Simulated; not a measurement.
# AlH₃+ (doublet): one geometry, many settings at scale of all distances = 1.110

Aim: run AlH₃+ (doublet) at one geometry under a spread of methods and options, and see what each costs and gives.

Method: the settings change from run to run; program: unnamed code, Gaussian basis.

17 further runs of the same task are left out: 12 that didn't finish, 5 set aside as unsound or not needed.

### 1 The system

The geometry derives from a PBE0/def2-TZVP stationary point (not a proven minimum). All distances are scaled together.

4 atoms, charge 1, spin multiplicity 2.

Atoms are counted from 1 here; the program's logs count them from 0.

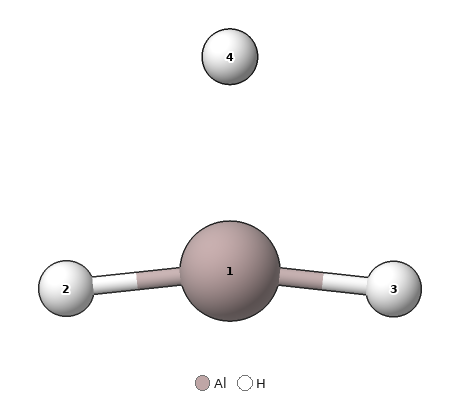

The structure; aluminium light grey, hydrogen white; atoms are numbered from 1 in the order of the file.

### 2 MP2 on ROHF/6-31++G**

Input file in.yaml:

```yaml
crystal:
  periodic: [false, false, false]
  atoms:
    - {symbol: Al, position_ang: [0.000000, 0.063429, 0.000000]}
    - {symbol: H, position_ang: [0.000000, 0.251062, -1.721830]}
    - {symbol: H, position_ang: [0.000000, 0.251070, 1.721829]}
    - {symbol: H, position_ang: [0.000000, -2.200052, 0.000005]}
basis:
  gaussian: {orbitals: "6-31++G**"}
total_charge: 1
magnetization: {spin_polarized: false, initial_magnetization: 1}
correlation: {method: mp2, electrons: all}
accuracy: high
output: {forces: true}
```

Started as:

```sh
$ dft run in.yaml --threads 1 --pin off --events-out ev --progress --plain --max-ram 2393MiB
```

Output:

```text
Functional definition: HF
  name "HF"
  cite "Fock, Z. Phys. 61, 126 (1930) doi:10.1007/BF01340294"
  parent pbe
  exchange = exact_x
  correlation = 0
754 factors; integrals over basis functions are off by at most 3.6e-9 eV
mean field evaluation 1: about -6618.1012 eV, gradient 8.3e0 eV
mean field evaluation 2: about -6618.1019 eV, gradient 8.3e0 eV
mean field evaluation 4: about -6619.1480 eV, gradient 6.5e-1 eV
mean field evaluation 8: about -6619.1510 eV, gradient 5.0e-4 eV
mean field -6619.15104624 eV, -243.2493143277 hartree, gradient 8.8e-9 eV, S^2 0.750000; 0 other end points of the search recorded, 0 dependent functions left out
mean field evaluation 16: about -6618.9692 eV, gradient 2.8e0 eV
reference -6619.15104624 eV, -243.2493143277 hartree; 8, 7 occupied and 33, 34 virtual orbitals, 754 factors
second order -1.63931306 eV of doubles, -0.00463807 eV of singles
the calculation of the forces begins
Total energy: -6620.79499737 eV, -243.3097284173 hartree
Atom 0 at     0.000000     0.063429     0.000000 Å, force     0.000000     0.469152    -0.000001 eV/Å
Atom 1 at     0.000000     0.251062    -1.721830 Å, force    -0.000000    -0.272592     2.139973 eV/Å
Atom 2 at     0.000000     0.251070     1.721829 Å, force     0.000000    -0.272602    -2.139972 eV/Å
Atom 3 at     0.000000    -2.200052     0.000005 Å, force     0.000000     0.076042    -0.000000 eV/Å
Dipole moment:    -0.000000    -0.139987     0.000000 e Å
```

Wall time 3.7 s (1 thread of Intel Xeon at 2.50GHz, shared host).

### 3 CASSCF(3,5)/STO-3G

in.yaml, as its differences from that of step 2:

```diff
@@ -8,6 +8,6 @@
 basis:
-  gaussian: {orbitals: "6-31++G**"}
+  gaussian: {orbitals: STO-3G}
 total_charge: 1
 magnetization: {spin_polarized: false, initial_magnetization: 1}
-correlation: {method: mp2, electrons: all}
+correlation: {active_space: {window: {electrons: 3, orbitals: 5}}}
 accuracy: high
```

The command is unchanged.

Output (excerpt; [...] marks lines left out):

```text
Functional definition: HF
  name "HF"
  cite "Fock, Z. Phys. 61, 126 (1930) doi:10.1007/BF01340294"
  parent pbe
[...]
182 factors; integrals over basis functions are off by at most 1.1e-8 eV
[...]
mean field -6541.55105150 eV, -240.3975671199 hartree, gradient 1.3e-8 eV, S^2 0.750000; 0 other end points of the search recorded, 0 dependent functions left out
reference -6541.55105150 eV, -240.3975671199 hartree; 8, 7 occupied and 4, 5 virtual orbitals, 182 factors
state -6542.30123394 eV, -240.4251358163 hartree
[...]
WARN: the results are in doubt because the forces break the atoms' symmetry
Total energy: -6542.30123394 eV, -240.4251358163 hartree
Atom 0 at     0.000000     0.063429     0.000000 Å, force     0.000000     0.823885    -1.237831 eV/Å
Atom 1 at     0.000000     0.251062    -1.721830 Å, force     0.000000    -0.574385     4.486094 eV/Å
Atom 2 at     0.000000     0.251070     1.721829 Å, force    -0.000000    -0.456700    -3.260338 eV/Å
Atom 3 at     0.000000    -2.200052     0.000005 Å, force    -0.000000     0.207200     0.012075 eV/Å
Dipole moment:     0.000000    -0.058063     0.038391 e Å
In doubt: the forces break the atoms' symmetry
```

Run time: 1.3 s. Hardware: 1 thread of Intel Xeon at 2.50GHz, shared host.

From the report: 50 determinants; active occupations 1.94, 1.00, 0.06, 0.00, 0.00. The program marks this result as in doubt; its last lines say why.

### 4 CCSD(T) on ROHF/6-31++G**

in.yaml, as its differences from that of step 3:

```diff
@@ -8,7 +8,5 @@
 basis:
-  gaussian: {orbitals: STO-3G}
+  gaussian: {orbitals: "6-31++G**"}
 total_charge: 1
 magnetization: {spin_polarized: false, initial_magnetization: 1}
-correlation: {active_space: {window: {electrons: 3, orbitals: 5}}}
-accuracy: high
-output: {forces: true}
+correlation: {method: ccsd_t, electrons: all}
```

Same command.

Output (excerpt; [...] marks lines left out):

```text
Functional definition: HF
  name "HF"
  cite "Fock, Z. Phys. 61, 126 (1930) doi:10.1007/BF01340294"
  parent pbe
[...]
350 factors; integrals over basis functions are off by at most 1.6e-3 eV
[...]
mean field -6619.15104027 eV, -243.2493141081 hartree, gradient 8.7e-7 eV, S^2 0.750000; 0 other end points of the search recorded, 0 dependent functions left out
[...]
reference -6619.15104027 eV, -243.2493141081 hartree; 8, 7 occupied and 33, 34 virtual orbitals, 350 factors
second order -1.63926759 eV of doubles, -0.00463813 eV of singles
cycle   1  -1.94107697 eV  change   -3.0e-1 eV  update   5.2e-2
[...]
cycle  10  -2.12383562 eV  change   -8.8e-6 eV  update   1.4e-5
perturbative correction -0.03359676 eV, -0.0012346582 hartree
Total energy: -6621.30847265 eV, -243.3285982857 hartree
```

It took 4.5 s on 1 thread of Intel Xeon at 2.50GHz, shared host.

From the report: correlation -2.1574 eV; T1 0.012; largest double amplitude 0.09.

### 5 NEVPT2(3,4)/6-31G

in.yaml, as its differences from that of step 4:

```diff
@@ -8,5 +8,7 @@
 basis:
-  gaussian: {orbitals: "6-31++G**"}
+  gaussian: {orbitals: 6-31G, fitting: {mean_field: def2-universal-jkfit}}
 total_charge: 1
 magnetization: {spin_polarized: false, initial_magnetization: 1}
-correlation: {method: ccsd_t, electrons: all}
+correlation: {method: sc_nevpt2, electrons: valence, active_space: {window: {electrons: 3, orbitals: 4}}}
+accuracy: high
+output: {forces: true}
```

Same command.

Output (excerpt; [...] marks lines left out):

```text
Functional definition: HF
  name "HF"
  cite "Fock, Z. Phys. 61, 126 (1930) doi:10.1007/BF01340294"
  parent pbe
[...]
182 factors; integrals over basis functions are off by at most 1.3e-1 eV
[...]
mean field -6618.64183759 eV, -243.2306012550 hartree, gradient 3.9e-9 eV, S^2 0.750000; 0 other end points of the search recorded, 0 dependent functions left out
reference -6618.64183759 eV, -243.2306012550 hartree; 8, 7 occupied and 11, 12 virtual orbitals, 182 factors
state -6619.23156032 eV, -243.2522731655 hartree
state -6619.23156032 eV, -243.2522731655 hartree; corrected -6619.71330417 eV, -243.2699769253 hartree
[...]
WARN: the results are in doubt because the forces break the atoms' symmetry
Total energy: -6619.71330417 eV, -243.2699769253 hartree
Atom 0 at     0.000000     0.063429     0.000000 Å, force     0.000000     0.648350     0.391256 eV/Å
Atom 1 at     0.000000     0.251062    -1.721830 Å, force    -0.000000    -0.223668     1.395583 eV/Å
Atom 2 at     0.000000     0.251070     1.721829 Å, force     0.000000    -0.261173    -1.783229 eV/Å
Atom 3 at     0.000000    -2.200052     0.000005 Å, force     0.000000    -0.163510    -0.003610 eV/Å
Dipole moment:    -0.000000    -0.078716    -0.005633 e Å
In doubt: the forces break the atoms' symmetry
```

It took 1.1 s on 1 thread of Intel Xeon at 2.50GHz, shared host.

From the report: 24 determinants; active occupations 1.95, 1.00, 0.04, 0.00. The program marks this result as in doubt; its last lines say why.

### 6 BCCD on UHF/aug-cc-pVDZ

Input file in.yaml:

```yaml
crystal:
  periodic: [false, false, false]
  atoms:
    - {symbol: Al, position_ang: [0.000000, 0.063429, 0.000000]}
    - {symbol: H, position_ang: [0.000000, 0.251062, -1.721830]}
    - {symbol: H, position_ang: [0.000000, 0.251070, 1.721829]}
    - {symbol: H, position_ang: [0.000000, -2.200052, 0.000005]}
basis:
  gaussian: {orbitals: aug-cc-pVDZ}
total_charge: 1
magnetization: {spin_polarized: true, initial_magnetization: 1}
correlation: {method: bccd, electrons: outside_noble_gas, diis_vectors: 1}
output: {forces: true}
```

The command is unchanged.

Output (excerpt; [...] marks lines left out):

```text
Functional definition: HF
  name "HF"
  cite "Fock, Z. Phys. 61, 126 (1930) doi:10.1007/BF01340294"
  parent pbe
[...]
522 factors; integrals over basis functions are off by at most 6.0e-4 eV
[...]
mean field -6619.65065342 eV, -243.2676745530 hartree, gradient 1.7e-6 eV, S^2 0.752635; 0 other end points of the search recorded, 0 dependent functions left out
5 core orbitals not correlated: weight in the atoms' cores, before any rotation towards them, 1.000 or more for the frozen orbitals, at most 0.000 for the correlated occupied ones
reference -6619.65065342 eV, -243.2676745530 hartree; 3, 2 occupied and 46, 47 virtual orbitals, 522 factors
second order -1.51535909 eV of doubles, -0.00000000 eV of singles
cycle   1  -1.88371398 eV  change   -3.7e-1 eV  update   5.5e-2
[...]
cycle  18  -2.07610383 eV  change   -3.1e-7 eV  update   5.9e-7
[...]
Total energy: -6621.72675726 eV, -243.3439699616 hartree
Atom 0 at     0.000000     0.063429     0.000000 Å, force    -0.000000     0.319490    -0.000001 eV/Å
Atom 1 at     0.000000     0.251062    -1.721830 Å, force    -0.000000    -0.224235     1.746667 eV/Å
Atom 2 at     0.000000     0.251070     1.721829 Å, force     0.000000    -0.224243    -1.746666 eV/Å
Atom 3 at     0.000000    -2.200052     0.000005 Å, force    -0.000000     0.128988    -0.000000 eV/Å
Dipole moment:     0.000000    -0.170963     0.000000 e Å
```

Run time: 12 s. Hardware: 1 thread of Intel Xeon at 2.50GHz, shared host.

From the report: ⟨S²⟩ of the determinant 0.753 (pure doublet: 0.75); correlation -2.0761 eV; largest double amplitude 0.09.

### 7 CCSDT(Q)/6-31G

in.yaml, as its differences from that of step 6:

```diff
@@ -8,6 +8,8 @@
 basis:
-  gaussian: {orbitals: aug-cc-pVDZ}
+  gaussian: {orbitals: 6-31G, point_charges: [{charge: -1.00, position_ang: [2.768, -0.166, 0.059]}]}
 total_charge: 1
 magnetization: {spin_polarized: true, initial_magnetization: 1}
-correlation: {method: bccd, electrons: outside_noble_gas, diis_vectors: 1}
+hamiltonian: {xc: {name: r2SCAN}}
+correlation: {method: ccsdt_q, electrons: outside_noble_gas}
+scf: {lower_state_search: light}
 output: {forces: true}
```

The command is unchanged.

Output (excerpt; [...] marks lines left out):

```text
Functional definition: r2SCAN
  name "r2SCAN"
  cite "Furness, Kaplan, Ning, Perdew & Sun, J. Phys. Chem. Lett. 11, 8208 (2020) doi:10.1021/acs.jpclett.0c02405"
  cite "Furness, Kaplan, Ning, Perdew & Sun, J. Phys. Chem. Lett. 11, 9248 (2020) doi:10.1021/acs.jpclett.0c03077"
  parent r2scan
[...]
400 factors; integrals over basis functions are off by at most 9.5e-8 eV
[...]
mean field -6637.89364657 eV, -243.9380921856 hartree, gradient 7.5e-6 eV, S^2 0.754131; 1 other end points of the search recorded, 0 dependent functions left out
5 core orbitals not correlated: weight in the atoms' cores, before any rotation towards them, 1.000 or more for the frozen orbitals, at most 0.000 for the correlated occupied ones
reference -6624.03883021 eV, -243.4289370756 hartree; 3, 2 occupied and 11, 12 virtual orbitals, 400 factors
second order -0.99154174 eV of doubles, -0.14833210 eV of singles
cycle   1  -1.42504827 eV  change   -2.9e-1 eV  update   5.7e-2
[...]
cycle  15  -1.63236376 eV  change   -2.9e-7 eV  update   3.8e-7
perturbative correction -0.00086875 eV, -0.0000319259 hartree
[...]
Total energy: -6625.67206272 eV, -243.4889572633 hartree
Atom 0 at     0.000000     0.063429     0.000000 Å, force     3.007927     0.378560     0.063710 eV/Å
Atom 1 at     0.000000     0.251062    -1.721830 Å, force    -0.294097    -0.195412     1.329208 eV/Å
Atom 2 at     0.000000     0.251070     1.721829 Å, force    -0.311780    -0.193488    -1.331265 eV/Å
Atom 3 at     0.000000    -2.200052     0.000005 Å, force     0.033002    -0.123434     0.001250 eV/Å
Dipole moment:     0.219083    -0.074737     0.007396 e Å
```

Wall time 14 s (1 thread of Intel Xeon at 2.50GHz, shared host).

From the report: ⟨S²⟩ of the determinant 0.754 (pure doublet: 0.75); correlation -1.6332 eV; T1 0.033; largest double amplitude 0.06. The orbitals are Kohn-Sham ones, so correlation energy and T1 don't compare with those on Hartree-Fock orbitals.

### 8 The runs in one table

Where basis and cores are those of an earlier FCI/aug-cc-pVDZ run (-6621.7709 eV), and the state is the same kind, the miss against it is given. † marks a result that the program doubts.

| level | correlated | functions | energy (eV) | from FCI (meV) | time |
| --- | --- | --- | --- | --- | --- |
| MP2 on ROHF/6-31++G** | all | 41 | -6620.7950 |  | 3.7 s |
| CASSCF(3,5)/STO-3G † |  | 12 | -6542.3012 |  | 1.3 s |
| CCSD(T) on ROHF/6-31++G** | all | 41 | -6621.3085 |  | 4.5 s |
| NEVPT2(3,4)/6-31G † | valence | 19 | -6619.7133 |  | 1.1 s |
| BCCD on UHF/aug-cc-pVDZ | outside noble gas | 54 | -6621.7268 | 44.2 | 12 s |
| CCSDT(Q)/6-31G (beside a point charge, on r2SCAN orbitals) | outside noble gas | 19 | -6625.6721 |  | 14 s |

### 9 Outcome

| quantity | value |
| --- | --- |
| runs | 6 |
| quickest | NEVPT2(3,4)/6-31G †, 1.1 s |
| slowest | CCSDT(Q)/6-31G (beside a point charge, on r2SCAN orbitals), 14 s |

**Reading.** Total energies in different bases, with other cores or another treatment of relativity can't be set against each other. CCSDT(Q)/6-31G (beside a point charge, on r2SCAN orbitals) took 12 times as long as NEVPT2(3,4)/6-31G †; the jobs differ in more than the method.
